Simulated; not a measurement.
## TiPt, mode at q = (0, -0.5, -0.5) of 108.8i cm⁻¹, pattern of space group no. 65: energy from the parent against largest atomic shift, fitted and tested on a withheld row

System: TiPt, mode at q = (0, -0.5, -0.5) of 108.8i cm⁻¹, pattern of space group no. 65, 2 Ti and 2 Pt in the cell. Cell as run: a = 3.140, b = 4.440, c = 4.440 Å, angles 90.0, 90.0, 90.0°, 4 atoms. From the study “TiPt (Pm-3m): a soft mode frozen in”.

Method: DFT PBEsol, scalar-relativistic, plane waves, PAW; PAW set soft_1. Settings shared by all rows: cutoff 420 eV, Methfessel-Paxton occupations, smearing width 0.2 eV. Each path keeps the symmetry of its pattern, so a lower phase may lie along a pattern not tried. Spin-orbit coupling is left out, which can matter for the heavy elements here. A phonon run warned that its eigensolver left some bands unconverged in a pass.

Computed values, one withheld:

| largest atomic shift (Å) | energy from the parent (meV/atom) |
| --- | --- |
| 0 | 0.00 |
| 0.04 | -3.67 |
| 0.08 | -13.09 |
| 0.14 | -29.84 |
| 0.22 | ? |
| 0.32 | 39.19 |

**Question.** Choose a law, fit it, and give the withheld energy from the parent (largest atomic shift = 0.22 Å).

**Law.** Measured from the parent, where it is zero, the energy is expanded in even powers of the amplitude, as for a mode whose two signs are alike. In symbols, E = c2 u² + c4 u⁴ + c6 u⁶, with energy from the parent in meV/atom.

**Fit.** Least squares on 4 rows gives c2 = -2326.02, c4 = 44449.2 and c6 = -175749.

| largest atomic shift (Å) | computed | fit | computed − fit |
| --- | --- | --- | --- |
| 0.04 | -3.67 | -3.609 | -0.061 |
| 0.08 | -13.09 | -13.112 | 0.022 |
| 0.14 | -29.84 | -29.838 | -0.002 |
| 0.32 | 39.19 | 39.190 | 0.000 |

The quadratic term is negative, so the parent is unstable along this mode; the fit's minimum lies at u = 0.18 Å, 34.7 meV/atom down.

**Prediction.** At largest atomic shift = 0.22 Å the law predicts -28.381 meV/atom. The computed value is -34.04 meV/atom, 5.659 below the prediction (19.9 % of it). The row lies between fitted rows, so this is an interpolation.

So the prediction fails: the law follows the fitted rows but not this one.

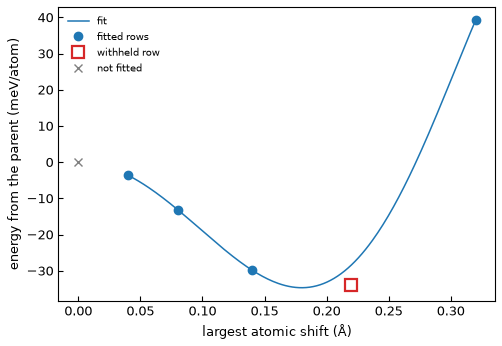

The rows, the fitted law and the withheld row.

Wall times in the study that this comes from, which may hold more runs than are used here (PBEsol, TiPt, cutoff 420 eV), all on 4 threads of Arm Neoverse V2, shared host:

| run | atoms | k-mesh | q-mesh | runs | wall time |
| --- | --- | --- | --- | --- | --- |
| SCF | 2 | 6×6×6 | – | 1 | 0.44 s |
| cell relaxation | 2 | 6×6×6 | – | 1 | 1.7 s |
| cell relaxation | 2 | 14×14×14 | – | 1 | 4.3 s |
| cell relaxation | 2 | 16×16×16 | – | 1 | 5 s |
| DFPT phonons | 2 | 16×16×16 | – | 1 | 18 s |
| DFPT phonons | 2 | 16×16×16 | 4×4×4 | 3 | 9 to 9.8 min each |
| SCF | 2 | 16×16×16 | – | 2 | 1.4 to 1.5 s each |
| SCF | 4 | 14×10×10 | – | 12 | 5.7 to 10 s each |
| cell relaxation | 4 | 14×10×10 | – | 1 | 93 s |
| cell relaxation | 4 | 10×16×10 | – | 1 | 32 s |
| DFPT phonons | 4 | 10×16×10 | – | 1 | 2.1 min |

[Hosts, paths, dates, database ids (printed as entryN), source tags and the programs' standing remarks are cut or masked in the printed files.]
